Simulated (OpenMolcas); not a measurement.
## Run report: Ni⁴⁺, multiconfigurational calculation

- system: Ni⁴⁺, among 6 point charges of −1.5 e at 1.69 Å, tetragonal octahedron (D4h), axial distortion 1.04, whose field is part of the energies.
- method: state-averaged SS-CASPT2, IPEA shift 0.25, imaginary shift 0.1 hartree, closed shells 3s 3p correlated, active space 6 electrons in the shell 3d, basis ANO-RCC-VDZP, DKH2 scalar Hamiltonian, spin-orbit coupling by RASSI with atomic mean-field integrals (OpenMolcas)

**Key numbers**

| quantity | value |
| --- | --- |
| outcome | converged |
| energy of the lowest spin-free term | −1526.43702 hartree |
| energy of the lowest spin-orbit level | −1526.43987 hartree |
| CASPT2 correlation energy | −0.2967 hartree |
| largest spread among components of a term | 0.0 cm⁻¹ |
| lowest reference weight | 0.955 |
| hardware | 1 thread of Arm Neoverse V1, 24 GiB of memory available, shared host |
| wall time | 6 s |

**Notes**

Limits: point charges lack covalency, field too small at true ligand charges; small active space favours high spin, ground spin may be wrong.

**Input**
```
&GATEWAY
Coord
1

Ni 0.0 0.0 0.0
Basis=ANO-RCC-VDZP
Group=XYZ
NoMove
AngMom=0.0 0.0 0.0
AMFI
XField
3 Angstrom 0
1.690000 0.000000 0.000000 -1.500000
0.000000 1.690000 0.000000 -1.500000
0.000000 0.000000 1.757600 -1.500000
&SEWARD
&RASSCF
FileOrb=start.orb
Symmetry=1
Spin=5
nActEl=6 0 0
Inactive=3 6
Ras2=5 0
CIRoot=5 5 1
SDav=5
CIMx=300
Iter=120 100
PrWF=0.3
OrbListing=Nothing
MaxOrb=0
>>> COPY $Project.JobIph JOB001
&RASSCF
FileOrb=start.orb
Symmetry=1
Spin=3
nActEl=6 0 0
Inactive=3 6
Ras2=5 0
CIRoot=45 45 1
SDav=45
CIMx=300
Iter=120 100
PrWF=0.3
OrbListing=Nothing
MaxOrb=0
>>> COPY $Project.JobIph JOB002
&RASSCF
FileOrb=start.orb
Symmetry=1
Spin=1
nActEl=6 0 0
Inactive=3 6
Ras2=5 0
CIRoot=50 50 1
SDav=50
CIMx=300
Iter=120 100
PrWF=0.3
OrbListing=Nothing
MaxOrb=0
>>> COPY $Project.JobIph JOB003
&RASSI
NrOfJobIphs=3 5 45 50
1 2 3 4 5
1 2 3 4 5 6 7 8 9 10 11 12 13 14 15 16 17 18 19 20 21 22 23 24 25 26 27
28 29 30 31 32 33 34 35 36 37 38 39 40 41 42 43 44 45
1 2 3 4 5 6 7 8 9 10 11 12 13 14 15 16 17 18 19 20 21 22 23 24 25 26 27
28 29 30 31 32 33 34 35 36 37 38 39 40 41 42 43 44 45 46 47 48 49 50
IphNames
JOB001
JOB002
JOB003
EJob
SpinOrbit
DIPRint=1.0
SOCoupling=1000.0
Subsets=2
Property=9
'ANGMOM' 1 'ANGMOM' 2 'ANGMOM' 3 'MLTPL  1' 1 'MLTPL  1' 2 'MLTPL  1' 3
'AMFI' 1 'AMFI' 2 'AMFI' 3
SOProperty=3
'ANGMOM' 1 'ANGMOM' 2 'ANGMOM' 3
>>> COPY JOB001 $Project.JobIph
&CASPT2
Multistate=5 1 2 3 4 5
NoMult
Frozen=2 3
IPEA=0.25
Imaginary=0.1
MaxIter=60
WThr=0.0 0.3 0.05
PrWF=0.5
NoMix
>>> COPY JOB002 $Project.JobIph
&CASPT2
Multistate=45 1 2 3 4 5 6 7 8 9 10 11 12 13 14 15 16 17 18 19 20 21 22
23 24 25 26 27 28 29 30 31 32 33 34 35 36 37 38 39 40 41 42 43 44 45
NoMult
Frozen=2 3
IPEA=0.25
Imaginary=0.1
MaxIter=60
WThr=0.0 0.3 0.05
PrWF=0.5
NoMix
>>> COPY JOB003 $Project.JobIph
&CASPT2
Multistate=50 1 2 3 4 5 6 7 8 9 10 11 12 13 14 15 16 17 18 19 20 21 22
23 24 25 26 27 28 29 30 31 32 33 34 35 36 37 38 39 40 41 42 43 44 45 46
47 48 49 50
NoMult
Frozen=2 3
IPEA=0.25
Imaginary=0.1
MaxIter=60
WThr=0.0 0.3 0.05
PrWF=0.5
NoMix
```

The file start.orb holds starting orbitals from an earlier step. A driver script formed the levels outside the program, from RASSI's spin-orbit matrix and the CASPT2 energies (for multi-state variants, the effective Hamiltonian), averaged over the components of each term or state. The log and the time are those of the CASPT2 step.

Run as:
```bash
OMP_NUM_THREADS=1 MOLCAS_MEM=1689 MOLCAS_PROJECT=a pymolcas a.inp > a.log  # once for each step of the input, in one work folder
```

**The program's output (extracts)**
```
--- CASPT2 ---
Orbital specifications:
      -----------------------

      Symmetry species                           1   2
                                                ag  au
      Frozen orbitals                            2   3
      Inactive orbitals                          1   3
      Active orbitals                            5   0
      Secondary orbitals                         7  13
      Deleted orbitals                           0   0
      Number of basis functions                 15  19
Type of calculation                        SS-CASPT2
      Fock operator                              state-specific
      IPEA shift                                 0.25
      Real shift                                 0.00
      Imaginary shift                            0.10
      The input orbitals will be transformed to quasi-canonical
Reference energy:       -1526.1403450399
      E2 (Non-variational):      -0.2966203515
      Shift correction:          -0.0000532634
      E2 (Variational):          -0.2966736149
      Total energy:           -1526.4370186549
      Residual norm:              0.0000004847
      Reference weight:           0.96457
      Contributions to the CASPT2 correlation energy
      Active & Virtual Only:         -0.0856069343
      One Inactive Excited:          -0.1475260530
      Two Inactive Excited:          -0.0634873642
Reference energy:       -1526.1403450399
      E2 (Non-variational):      -0.2966203515
      Shift correction:          -0.0000532634
      E2 (Variational):          -0.2966736149
      Total energy:           -1526.4370186549
      Residual norm:              0.0000004847
      Reference weight:           0.96457
      Contributions to the CASPT2 correlation energy
      Active & Virtual Only:         -0.0856069343
      One Inactive Excited:          -0.1475260530
      Two Inactive Excited:          -0.0634873642
::    CASPT2 Root  1     Total energy:  -1526.43701865
::    CASPT2 Root  2     Total energy:  -1526.43701865
::    CASPT2 Root  3     Total energy:  -1526.43355005
::    CASPT2 Root  4     Total energy:  -1526.42059860
::    CASPT2 Root  5     Total energy:  -1526.41416148
--- CASPT2 ---
Orbital specifications:
      -----------------------

      Symmetry species                           1   2
                                                ag  au
      Frozen orbitals                            2   3
      Inactive orbitals                          1   3
      Active orbitals                            5   0
      Secondary orbitals                         7  13
      Deleted orbitals                           0   0
      Number of basis functions                 15  19
Type of calculation                        SS-CASPT2
      Fock operator                              state-specific
      IPEA shift                                 0.25
      Real shift                                 0.00
      Imaginary shift                            0.10
      The input orbitals will be transformed to quasi-canonical
Reference energy:       -1526.0128514202
      E2 (Non-variational):      -0.3006060199
      Shift correction:          -0.0000524570
      E2 (Variational):          -0.3006584769
      Total energy:           -1526.3135098971
      Residual norm:              0.0000001403
      Reference weight:           0.96439
      Contributions to the CASPT2 correlation energy
      Active & Virtual Only:         -0.0854091730
      One Inactive Excited:          -0.1548216647
      Two Inactive Excited:          -0.0603751822
Reference energy:       -1526.0128514202
      E2 (Non-variational):      -0.3006060233
      Shift correction:          -0.0000524570
      E2 (Variational):          -0.3006584803
      Total energy:           -1526.3135099006
      Residual norm:              0.0000001403
      Reference weight:           0.96439
      Contributions to the CASPT2 correlation energy
      Active & Virtual Only:         -0.0854091758
      One Inactive Excited:          -0.1548216677
      Two Inactive Excited:          -0.0603751798
::    CASPT2 Root  1     Total energy:  -1526.31350990
::    CASPT2 Root  2     Total energy:  -1526.31350990
::    CASPT2 Root  3     Total energy:  -1526.31160795
::    CASPT2 Root  4     Total energy:  -1526.30812234
::    CASPT2 Root  5     Total energy:  -1526.30746549
::    CASPT2 Root  6     Total energy:  -1526.30746549
::    CASPT2 Root  7     Total energy:  -1526.30255558
::    CASPT2 Root  8     Total energy:  -1526.30273744
::    CASPT2 Root  9     Total energy:  -1526.30273744
::    CASPT2 Root 10     Total energy:  -1526.29615979
::    CASPT2 Root 11     Total energy:  -1526.29568554
::    CASPT2 Root 12     Total energy:  -1526.30144196
::    CASPT2 Root 13     Total energy:  -1526.30144196
::    CASPT2 Root 14     Total energy:  -1526.30289677
::    CASPT2 Root 15     Total energy:  -1526.29112303
::    CASPT2 Root 16     Total energy:  -1526.29012438
::    CASPT2 Root 17     Total energy:  -1526.29012438
::    CASPT2 Root 18     Total energy:  -1526.28485686
::    CASPT2 Root 19     Total energy:  -1526.28485686
::    CASPT2 Root 20     Total energy:  -1526.28725369
::    CASPT2 Root 21     Total energy:  -1526.28196578
::    CASPT2 Root 22     Total energy:  -1526.27988778
::    CASPT2 Root 23     Total energy:  -1526.27936208
::    CASPT2 Root 24     Total energy:  -1526.27936208
::    CASPT2 Root 25     Total energy:  -1526.27000259
::    CASPT2 Root 26     Total energy:  -1526.26813706
::    CASPT2 Root 27     Total energy:  -1526.26160813
::    CASPT2 Root 28     Total energy:  -1526.26074510
::    CASPT2 Root 29     Total energy:  -1526.25887643
::    CASPT2 Root 30     Total energy:  -1526.25887643
--- CASPT2 ---
Orbital specifications:
      -----------------------

      Symmetry species                           1   2
                                                ag  au
      Frozen orbitals                            2   3
      Inactive orbitals                          1   3
      Active orbitals                            5   0
      Secondary orbitals                         7  13
      Deleted orbitals                           0   0
      Number of basis functions                 15  19
Type of calculation                        SS-CASPT2
      Fock operator                              state-specific
      IPEA shift                                 0.25
      Real shift                                 0.00
      Imaginary shift                            0.10
      The input orbitals will be transformed to quasi-canonical
Reference energy:       -1525.9578295318
      E2 (Non-variational):      -0.2960344103
      Shift correction:          -0.0000475174
      E2 (Variational):          -0.2960819277
      Total energy:           -1526.2539114595
      Residual norm:              0.0000000362
      Reference weight:           0.96608
      Contributions to the CASPT2 correlation energy
      Active & Virtual Only:         -0.0841623125
      One Inactive Excited:          -0.1512112408
      Two Inactive Excited:          -0.0606608570
Reference energy:       -1525.9497351664
      E2 (Non-variational):      -0.2999931877
      Shift correction:          -0.0000511965
      E2 (Variational):          -0.3000443842
      Total energy:           -1526.2497795506
      Residual norm:              0.0000000814
      Reference weight:           0.96475
      Contributions to the CASPT2 correlation energy
      Active & Virtual Only:         -0.0847325866
      One Inactive Excited:          -0.1570348777
      Two Inactive Excited:          -0.0582257233
::    CASPT2 Root  1     Total energy:  -1526.25391146
::    CASPT2 Root  2     Total energy:  -1526.24977955
::    CASPT2 Root  3     Total energy:  -1526.24977955
::    CASPT2 Root  4     Total energy:  -1526.24718002
::    CASPT2 Root  5     Total energy:  -1526.24222157
::    CASPT2 Root  6     Total energy:  -1526.24222157
::    CASPT2 Root  7     Total energy:  -1526.24085455
::    CASPT2 Root  8     Total energy:  -1526.23597488
::    CASPT2 Root  9     Total energy:  -1526.23096682
::    CASPT2 Root 10     Total energy:  -1526.23392494
::    CASPT2 Root 11     Total energy:  -1526.23075559
::    CASPT2 Root 12     Total energy:  -1526.23613798
::    CASPT2 Root 13     Total energy:  -1526.22705237
::    CASPT2 Root 14     Total energy:  -1526.22705237
::    CASPT2 Root 15     Total energy:  -1526.22611232
::    CASPT2 Root 16     Total energy:  -1526.22611232
::    CASPT2 Root 17     Total energy:  -1526.23144509
::    CASPT2 Root 18     Total energy:  -1526.22188045
::    CASPT2 Root 19     Total energy:  -1526.22127382
::    CASPT2 Root 20     Total energy:  -1526.21607654
::    CASPT2 Root 21     Total energy:  -1526.21589918
::    CASPT2 Root 22     Total energy:  -1526.21589918
::    CASPT2 Root 23     Total energy:  -1526.20258451
::    CASPT2 Root 24     Total energy:  -1526.21086689
::    CASPT2 Root 25     Total energy:  -1526.20740401
::    CASPT2 Root 26     Total energy:  -1526.20740402
::    CASPT2 Root 27     Total energy:  -1526.19144892
::    CASPT2 Root 28     Total energy:  -1526.18883321
::    CASPT2 Root 29     Total energy:  -1526.15815783
::    CASPT2 Root 30     Total energy:  -1526.15626915
```

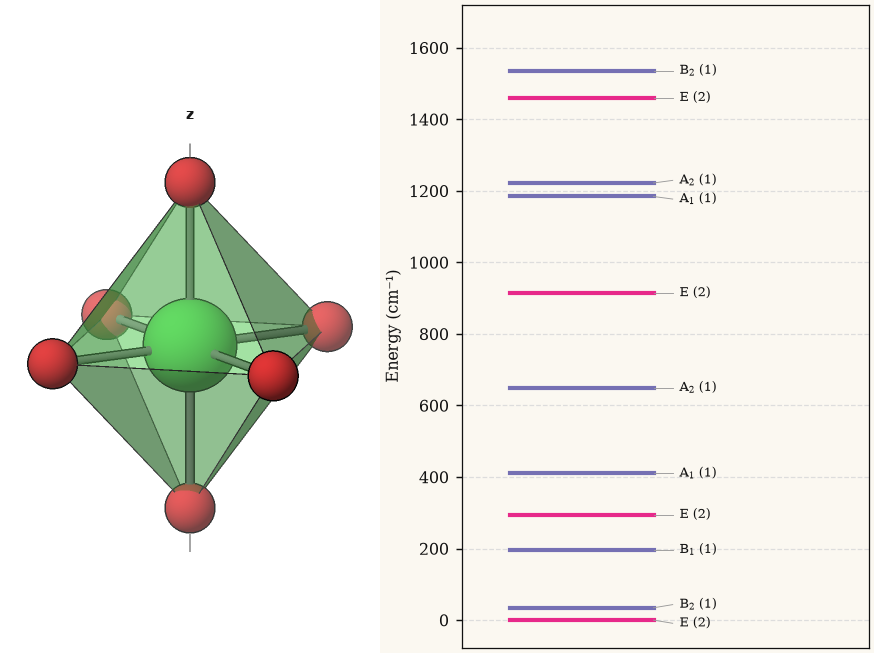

Ni⁴⁺ (3d⁶) among 6 point charges of −1.5 e at 1.69 Å, arranged as: tetragonal octahedron (D4h), axial distortion 1.04, with its levels. Labels give the representation in O, Td, D4 or D3 as the site allows (double group for half-integer spin) where it could be assigned and, in brackets, the degeneracy; spin-free states, where drawn, share the zero of the spin-orbit levels. The ground level is E, doubly degenerate, 100 % from states of spin multiplicity 5. Its principal g values are 0.00, 0.00 and 9.05, easy-axis. The next level lies at 34 cm⁻¹ (B₂).
